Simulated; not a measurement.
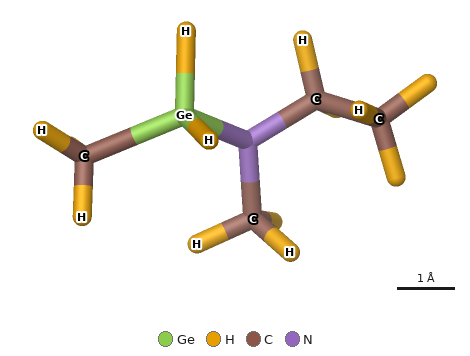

*The structure as given in the input (stick view, seen at a tilt). Sticks mark near contacts.*

Bond lengths as drawn: C–C 1.53 Å, C–Ge 1.97 Å, C–H 1.09 to 1.10 Å, C–N 1.45 Å, Ge–H 1.51 to 1.53 Å and Ge–N 1.83 Å.

## Geometry relaxation, with input and output: C₄H₁₃GeN

The run: geometry relaxation of C₄H₁₃GeN (GeH2Me(NMeEt)). Method and program: RKS B3LYP-D4/def2-SVP.

The geometry: GFN2-xTB start. Figures and captions count atoms from 1; the log counts them from 0 in places.

## What the program printed
```
Functional definition: B3LYP
  name "B3LYP"
  cite "Stephens, Devlin, Chabalowski & Frisch, J. Phys. Chem. 98, 11623 (1994) doi:10.1021/j100096a001"
  cite "Becke, Phys. Rev. A 38, 3098 (1988) doi:10.1103/PhysRevA.38.3098"
  cite "Lee, Yang & Parr, Phys. Rev. B 37, 785 (1988) doi:10.1103/PhysRevB.37.785"
  cite "Vosko, Wilk & Nusair, Can. J. Phys. 58, 1200 (1980) doi:10.1139/p80-159"
  parameter a0 = 0.2
  parameter ax = 0.72
  parameter ac = 0.81
  exchange = (1 - a0 - ax)*slater_x + ax*b88_x + a0*exact_x
  correlation = (1 - ac)*vwn_rpa_c + ac*lyp_c
these checks for a lower state are left out or cut short: stability, starts, cluster_reference, orbital_swaps, neighbouring_geometries, increment
1880 factors; integrals over basis functions are off by at most 3.2e-4 eV
mean field evaluation 1: about -62344.3831 eV, gradient 7.7e1 eV
mean field evaluation 2: about -62329.4022 eV, gradient 1.1e2 eV
mean field evaluation 4: about -62358.3006 eV, gradient 6.0e0 eV
mean field evaluation 8: about -62358.4064 eV, gradient 7.7e-2 eV
mean field evaluation 16: about -62358.4064 eV, gradient 3.9e-6 eV
mean field -62358.40639856 eV, -2291.6291671011 hartree, gradient 3.9e-6 eV, S^2 0.000000; 0 other end points of the search recorded, 0 dependent functions left out
the calculation of the forces begins
reference -62358.40668987 eV, -2291.6291778067 hartree; 38, 38 occupied and 129, 129 virtual orbitals, 1880 factors
relax step   1: F+E_penalty+E_count = -62359.09549438 eV  Δ(F+E_penalty+E_count) = +0.000e0 eV  max|allowed force component| = 5.499e-1 eV/Å  Δτ_max = 0.0000 Å  (15 SCF iters, accepted)
these checks for a lower state are left out or cut short: stability, starts, cluster_reference, orbital_swaps, neighbouring_geometries, increment
1880 factors; integrals over basis functions are off by at most 3.3e-4 eV
mean field -62358.50018906 eV, -2291.6326138383 hartree, gradient 2.4e-6 eV, S^2 0.000000; 0 other end points of the search recorded, 0 dependent functions left out
the calculation of the forces begins
reference -62358.50048226 eV, -2291.6326246135 hartree; 38, 38 occupied and 129, 129 virtual orbitals, 1880 factors
relax step   2: F+E_penalty+E_count = -62359.18152041 eV  Δ(F+E_penalty+E_count) = -8.603e-2 eV  max|allowed force component| = 2.733e-1 eV/Å  Δτ_max = 0.0873 Å  (19 SCF iters, accepted)
these checks for a lower state are left out or cut short: stability, starts, cluster_reference, orbital_swaps, neighbouring_geometries, increment
1880 factors; integrals over basis functions are off by at most 3.3e-4 eV
mean field evaluation 32: about -62358.5077 eV, gradient 1.6e-6 eV
mean field -62358.50774141 eV, -2291.6328913821 hartree, gradient 1.6e-6 eV, S^2 0.000000; 0 other end points of the search recorded, 0 dependent functions left out
the calculation of the forces begins
reference -62358.50803533 eV, -2291.6329021834 hartree; 38, 38 occupied and 129, 129 virtual orbitals, 1880 factors
relax step   3: F+E_penalty+E_count = -62359.18730435 eV  Δ(F+E_penalty+E_count) = -5.784e-3 eV  max|allowed force component| = 8.154e-2 eV/Å  Δτ_max = 0.0297 Å  (19 SCF iters, accepted)
these checks for a lower state are left out or cut short: stability, starts, cluster_reference, orbital_swaps, neighbouring_geometries, increment
1880 factors; integrals over basis functions are off by at most 3.3e-4 eV
mean field -62358.50831269 eV, -2291.6329123764 hartree, gradient 1.8e-6 eV, S^2 0.000000; 0 other end points of the search recorded, 0 dependent functions left out
the calculation of the forces begins
reference -62358.50860663 eV, -2291.6329231782 hartree; 38, 38 occupied and 129, 129 virtual orbitals, 1880 factors
relax step   4: F+E_penalty+E_count = -62359.18786514 eV  Δ(F+E_penalty+E_count) = -5.608e-4 eV  max|allowed force component| = 3.190e-2 eV/Å  Δτ_max = 0.0130 Å  (13 SCF iters, accepted)
these checks for a lower state are left out or cut short: stability, starts, cluster_reference, orbital_swaps, neighbouring_geometries, increment
1880 factors; integrals over basis functions are off by at most 3.3e-4 eV
mean field -62358.50845191 eV, -2291.6329174926 hartree, gradient 1.4e-6 eV, S^2 0.000000; 0 other end points of the search recorded, 0 dependent functions left out
the calculation of the forces begins
reference -62358.50874584 eV, -2291.6329282941 hartree; 38, 38 occupied and 129, 129 virtual orbitals, 1880 factors
relax step   5: F+E_penalty+E_count = -62359.18808877 eV  Δ(F+E_penalty+E_count) = -2.236e-4 eV  max|allowed force component| = 9.781e-3 eV/Å  Δτ_max = 0.0143 Å  (13 SCF iters, accepted)
```

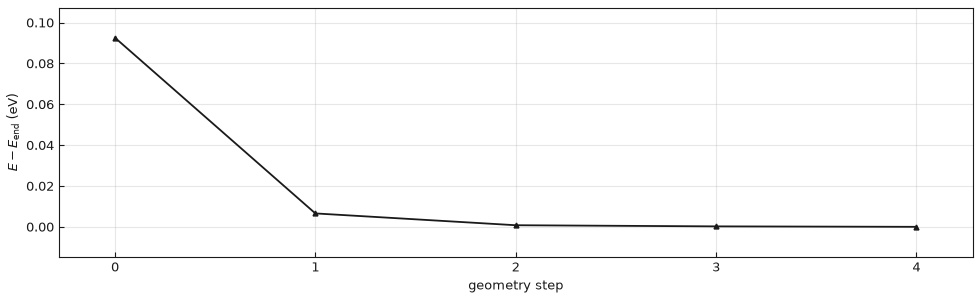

*Progress of the relaxation, step by step (the first geometry is step 0 here and step 1 in the log).*

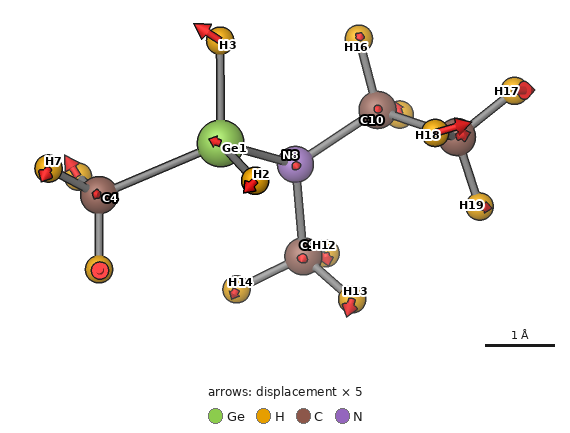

*The starting structure with the displacements as red arrows, magnified 5 times (ball-and-stick view, seen at a tilt). The two geometries are laid on each other by the best rigid fit.*

The energy falls by 0.093 eV in 4 geometry steps. The largest force component goes from 0.55 to 0.0098 eV/Å. The atom that moves furthest after the best rigid fit is H18 (0.12 Å). By element the largest moves are H 0.12 Å, C 0.05 Å, Ge 0.04 Å, N 0.02 Å. Among the contacts that change: Ge1–H3 1.505 → 1.545 Å, Ge1–H2 1.525 → 1.558 Å, Ge1–N8 1.831 → 1.853 Å, C9–H12 1.094 → 1.107 Å. Among the angles that change: H15–C10–H16 108.1° → 105.9°, H2–Ge1–N8 115.5° → 113.4°. (Atoms are counted from 1 in the order of the input.)

```
Total energy: -62359.18838270 eV, -2291.6579044880 hartree
Atom 0 at     0.714035     1.291574     0.259666 Å, force    -0.006842    -0.005783    -0.002400 eV/Å
Atom 1 at     1.309225     1.036347     1.676715 Å, force     0.002242     0.000355    -0.000818 eV/Å
Atom 2 at     1.878397     1.497819    -0.734556 Å, force    -0.001951    -0.001932     0.004569 eV/Å
Atom 3 at    -0.470096     2.852548     0.337264 Å, force    -0.001610     0.007014    -0.004882 eV/Å
Atom 4 at    -1.226154     2.737470     1.128377 Å, force     0.002791    -0.001977    -0.002671 eV/Å
Atom 5 at    -0.981656     2.985265    -0.627667 Å, force     0.001134     0.000848     0.002478 eV/Å
Atom 6 at     0.118338     3.757071     0.555120 Å, force    -0.002475    -0.002387     0.000264 eV/Å
Atom 7 at    -0.248541    -0.145176    -0.405431 Å, force     0.008692     0.002950     0.006301 eV/Å
Atom 8 at    -1.532772    -0.467854     0.181680 Å, force    -0.004349     0.000070     0.003706 eV/Å
Atom 9 at     0.470442    -1.273016    -0.977399 Å, force    -0.000021    -0.002014    -0.009781 eV/Å
Atom 10 at     1.039353    -2.284644     0.025954 Å, force     0.000055    -0.003863     0.003290 eV/Å
Atom 11 at    -2.157959    -1.021198    -0.545309 Å, force     0.003701     0.000841     0.002595 eV/Å
Atom 12 at    -1.481831    -1.089036     1.102045 Å, force     0.000074     0.002603    -0.001843 eV/Å
Atom 13 at    -2.082196     0.450956     0.442082 Å, force     0.001321    -0.003357    -0.000914 eV/Å
Atom 14 at    -0.210937    -1.801231    -1.674066 Å, force     0.001865     0.002012    -0.000055 eV/Å
Atom 15 at     1.294340    -0.881592    -1.599732 Å, force    -0.002428    -0.000675     0.002979 eV/Å
Atom 16 at     1.555185    -3.107692    -0.495926 Å, force    -0.003951     0.004758     0.000022 eV/Å
Atom 17 at     1.766104    -1.806358     0.703424 Å, force    -0.000537    -0.001039    -0.000431 eV/Å
Atom 18 at     0.246724    -2.731235     0.647750 Å, force     0.002287     0.001577    -0.002410 eV/Å
Dipole moment:    -0.096964     0.023569     0.033490 e Å
Checks for a lower state left out: stability, starts, cluster_reference, orbital_swaps, neighbouring_geometries, increment
```

## Trajectory as extended XYZ (Å, eV, eV/Å), 5 frames, from step=1 to step=5
```
19
Properties=species:S:1:pos:R:3:forces:R:3 step=1 energy=-62359.09549
Ge    0.7087    1.2529    0.2693   -0.4005   0.4658  -0.0111
H     1.3301    1.0004    1.6391    0.1174  -0.1229   0.5499
H     1.8486    1.4126   -0.7006    0.5457   0.1855  -0.4877
C    -0.4597    2.8331    0.3552    0.2559  -0.3755  -0.0268
H    -1.1700    2.7612    1.1746   -0.2869  -0.0819   0.3732
H    -1.0150    2.9417   -0.5728   -0.2094  -0.0058  -0.4222
H     0.1316    3.7322    0.5063    0.3139   0.3775   0.0825
N    -0.2524   -0.1401   -0.4283   -0.4332  -0.2338  -0.0661
C    -1.5338   -0.4781    0.1527    0.4517   0.2952  -0.1232
C     0.4519   -1.2737   -0.9854    0.2396   0.1757   0.3045
C     1.0337   -2.2407    0.0457   -0.1695   0.2977  -0.3809
H    -2.1413   -1.0110   -0.5842   -0.3188  -0.1900  -0.2063
H    -1.4561   -1.1064    1.0480   -0.1178  -0.2664   0.3765
H    -2.0522    0.4399    0.4265   -0.3685   0.2443   0.1492
H    -0.2355   -1.8159   -1.6459   -0.1395  -0.1454  -0.3051
H     1.2691   -0.8780   -1.5969    0.2118  -0.0371  -0.3204
H     1.5839   -3.0338   -0.4545    0.2801  -0.4264  -0.1392
H     1.7126   -1.7046    0.7076    0.3050   0.0918   0.3231
H     0.2457   -2.6917    0.6437   -0.2771  -0.2485   0.3300
19
Properties=species:S:1:pos:R:3:forces:R:3 step=2 energy=-62359.18152
Ge    0.7162    1.2788    0.2515   -0.0918   0.1642   0.1229
H     1.2976    1.0189    1.6685    0.0708  -0.0170   0.0535
H     1.8737    1.4858   -0.7411    0.0770   0.0019  -0.0495
C    -0.4610    2.8459    0.3474    0.0566  -0.1053  -0.0347
H    -1.1850    2.7458    1.1660   -0.0617  -0.0147   0.0703
H    -1.0058    2.9584   -0.5980   -0.0597   0.0299  -0.0922
H     0.1336    3.7511    0.5247    0.0609   0.0894   0.0201
N    -0.2535   -0.1437   -0.4101   -0.1252  -0.1395  -0.0241
C    -1.5469   -0.4648    0.1676    0.2733   0.0809  -0.0882
C     0.4655   -1.2748   -0.9744    0.0001  -0.0102   0.0897
C     1.0480   -2.2742    0.0351   -0.0675   0.1858  -0.0884
H    -2.1637   -1.0038   -0.5702   -0.1008  -0.0620  -0.0724
H    -1.4979   -1.0957    1.0755   -0.0212  -0.0702   0.1182
H    -2.0853    0.4540    0.4349   -0.0766   0.0804   0.0312
H    -0.2199   -1.8101   -1.6549   -0.0434  -0.0619  -0.1062
H     1.2836   -0.8867   -1.6016    0.0520   0.0215  -0.0723
H     1.5872   -3.0802   -0.4799    0.0641  -0.1105  -0.0614
H     1.7526   -1.7709    0.7124    0.0805   0.0062   0.0857
H     0.2611   -2.7338    0.6466   -0.0873  -0.0688   0.0978
19
Properties=species:S:1:pos:R:3:forces:R:3 step=3 energy=-62359.18730
Ge    0.7116    1.2874    0.2605    0.0482   0.0271   0.0005
H     1.3148    1.0248    1.6747   -0.0246   0.0155  -0.0147
H     1.8781    1.4935   -0.7319   -0.0074  -0.0018  -0.0003
C    -0.4682    2.8531    0.3403   -0.0026  -0.0144   0.0152
H    -1.2083    2.7438    1.1477    0.0018   0.0163  -0.0159
H    -0.9983    2.9785   -0.6162    0.0164  -0.0095   0.0185
H     0.1264    3.7584    0.5393   -0.0115  -0.0130   0.0013
N    -0.2505   -0.1455   -0.4078   -0.0718  -0.0496   0.0011
C    -1.5404   -0.4666    0.1741    0.0815   0.0154  -0.0322
C     0.4681   -1.2755   -0.9780    0.0036  -0.0048   0.0453
C     1.0446   -2.2799    0.0309   -0.0042   0.0207  -0.0272
H    -2.1642   -1.0116   -0.5600   -0.0055  -0.0015   0.0085
H    -1.4927   -1.0945    1.0896   -0.0082  -0.0006   0.0023
H    -2.0850    0.4534    0.4394   -0.0028  -0.0037  -0.0009
H    -0.2157   -1.8090   -1.6679    0.0030   0.0012   0.0016
H     1.2887   -0.8872   -1.6067   -0.0028   0.0076   0.0090
H     1.5717   -3.0971   -0.4891   -0.0073  -0.0017   0.0081
H     1.7642   -1.7919    0.7098   -0.0107  -0.0082  -0.0145
H     0.2550   -2.7342    0.6511    0.0049   0.0051  -0.0057
19
Properties=species:S:1:pos:R:3:forces:R:3 step=4 energy=-62359.18786
Ge    0.7134    1.2898    0.2588    0.0114   0.0032   0.0114
H     1.3107    1.0324    1.6753   -0.0033   0.0017  -0.0083
H     1.8793    1.4957   -0.7347   -0.0122  -0.0006   0.0069
C    -0.4692    2.8523    0.3406   -0.0022   0.0016  -0.0095
H    -1.2181    2.7417    1.1395    0.0095  -0.0017  -0.0104
H    -0.9894    2.9803   -0.6207    0.0035   0.0036   0.0100
H     0.1225    3.7573    0.5482   -0.0074  -0.0072  -0.0006
N    -0.2495   -0.1453   -0.4075   -0.0267  -0.0216   0.0071
C    -1.5366   -0.4669    0.1771    0.0319   0.0100  -0.0104
C     0.4692   -1.2747   -0.9777    0.0031  -0.0048   0.0087
C     1.0423   -2.2823    0.0287   -0.0025   0.0038  -0.0080
H    -2.1618   -1.0158   -0.5533    0.0039   0.0017   0.0076
H    -1.4876   -1.0916    1.0952   -0.0029   0.0041  -0.0043
H    -2.0834    0.4528    0.4401    0.0019  -0.0074  -0.0016
H    -0.2135   -1.8062   -1.6707    0.0044   0.0039   0.0031
H     1.2912   -0.8851   -1.6039   -0.0039   0.0015   0.0076
H     1.5636   -3.1030   -0.4918   -0.0094   0.0071   0.0052
H     1.7657   -1.7988    0.7064   -0.0061  -0.0043  -0.0078
H     0.2512   -2.7323    0.6504    0.0068   0.0054  -0.0069
19
Properties=species:S:1:pos:R:3:forces:R:3 step=5 energy=-62359.18809
Ge    0.7140    1.2916    0.2597   -0.0068  -0.0058  -0.0024
H     1.3092    1.0363    1.6767    0.0022   0.0004  -0.0008
H     1.8784    1.4978   -0.7346   -0.0020  -0.0019   0.0046
C    -0.4701    2.8525    0.3373   -0.0016   0.0070  -0.0049
H    -1.2262    2.7375    1.1284    0.0028  -0.0020  -0.0027
H    -0.9817    2.9853   -0.6277    0.0011   0.0008   0.0025
H     0.1183    3.7571    0.5551   -0.0025  -0.0024   0.0003
N    -0.2485   -0.1452   -0.4054    0.0087   0.0029   0.0063
C    -1.5328   -0.4679    0.1817   -0.0043   0.0001   0.0037
C     0.4704   -1.2730   -0.9774    0.0000  -0.0020  -0.0098
C     1.0394   -2.2846    0.0260    0.0001  -0.0039   0.0033
H    -2.1580   -1.0212   -0.5453    0.0037   0.0008   0.0026
H    -1.4818   -1.0890    1.1020    0.0001   0.0026  -0.0018
H    -2.0822    0.4510    0.4421    0.0013  -0.0034  -0.0009
H    -0.2109   -1.8012   -1.6741    0.0019   0.0020  -0.0001
H     1.2943   -0.8816   -1.5997   -0.0024  -0.0007   0.0030
H     1.5552   -3.1077   -0.4959   -0.0040   0.0048   0.0000
H     1.7661   -1.8064    0.7034   -0.0005  -0.0010  -0.0004
H     0.2467   -2.7312    0.6478    0.0023   0.0016  -0.0024
```

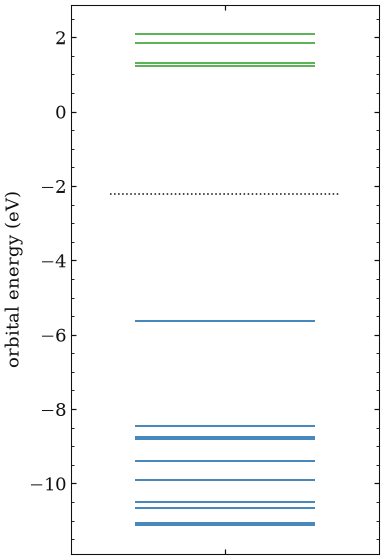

*Orbital energies near the frontier; the dotted line parts filled from empty levels, and levels within 0.02 eV of each other stand side by side.*

Highest filled −5.63 eV, lowest empty 1.22 eV, 6.85 eV apart.

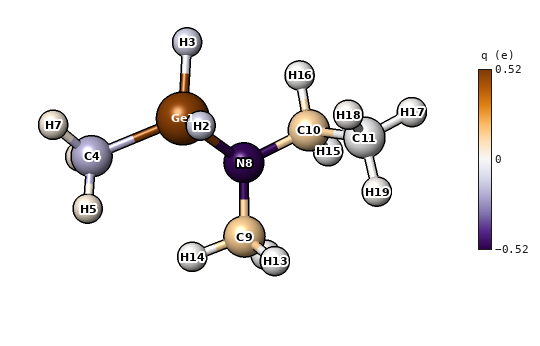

*Mulliken charges, as the colour of each atom (ball-and-stick view, seen at a tilt; atoms are numbered from 1 in the order of the input).*

By element: Ge +0.49, H −0.12 to +0.05, C −0.20 to +0.15 and N −0.49 e.

This output came from the following input.

## Input
```yaml
crystal:
  periodic: [false, false, false]
  atoms:
    - {symbol: Ge, position_ang: [0.708710, 1.252910, 0.269310]}
    - {symbol: H, position_ang: [1.330120, 1.000390, 1.639140]}
    - {symbol: H, position_ang: [1.848610, 1.412640, -0.700580]}
    - {symbol: C, position_ang: [-0.459670, 2.833060, 0.355170]}
    - {symbol: H, position_ang: [-1.170010, 2.761230, 1.174650]}
    - {symbol: H, position_ang: [-1.015020, 2.941720, -0.572810]}
    - {symbol: H, position_ang: [0.131610, 3.732190, 0.506280]}
    - {symbol: N, position_ang: [-0.252430, -0.140100, -0.428270]}
    - {symbol: C, position_ang: [-1.533820, -0.478110, 0.152690]}
    - {symbol: C, position_ang: [0.451930, -1.273750, -0.985400]}
    - {symbol: C, position_ang: [1.033740, -2.240730, 0.045660]}
    - {symbol: H, position_ang: [-2.141260, -1.010960, -0.584220]}
    - {symbol: H, position_ang: [-1.456120, -1.106400, 1.047980]}
    - {symbol: H, position_ang: [-2.052240, 0.439860, 0.426490]}
    - {symbol: H, position_ang: [-0.235470, -1.815890, -1.645940]}
    - {symbol: H, position_ang: [1.269080, -0.878010, -1.596910]}
    - {symbol: H, position_ang: [1.583880, -3.033800, -0.454510]}
    - {symbol: H, position_ang: [1.712630, -1.704550, 0.707610]}
    - {symbol: H, position_ang: [0.245730, -2.691680, 0.643650]}
basis:
  gaussian: {orbitals: def2-SVP}
hamiltonian: {xc: {name: B3LYP}, dispersion: d4}
scf: {lower_state_search: "off"}
output: {orbitals: {seedname: orbitals}}
relax: {f_tol: 0.02, max_steps: 100}
```

Run as:
```bash
dft run in.yaml --threads 4 --pin off --events-out ev --progress --plain --max-ram 8704MiB
```

## Key numbers

| quantity | value |
| --- | --- |
| outcome | converged |
| total energy | −62359.1884 eV |
| mean-field energy | −62358.5087 eV |
| dispersion energy | −0.6796 eV |
| HOMO | −5.63 eV |
| LUMO | 1.22 eV |
| largest force (length of the vector) at the end | 0.011 eV/Å |
| dipole moment | 0.51 D |
| hardware | 4 threads of Arm Neoverse V2, 23 GiB of memory available, shared host |
| wall time | 18 s (CPU time 66 s) |
| peak memory | 0.5 GiB |
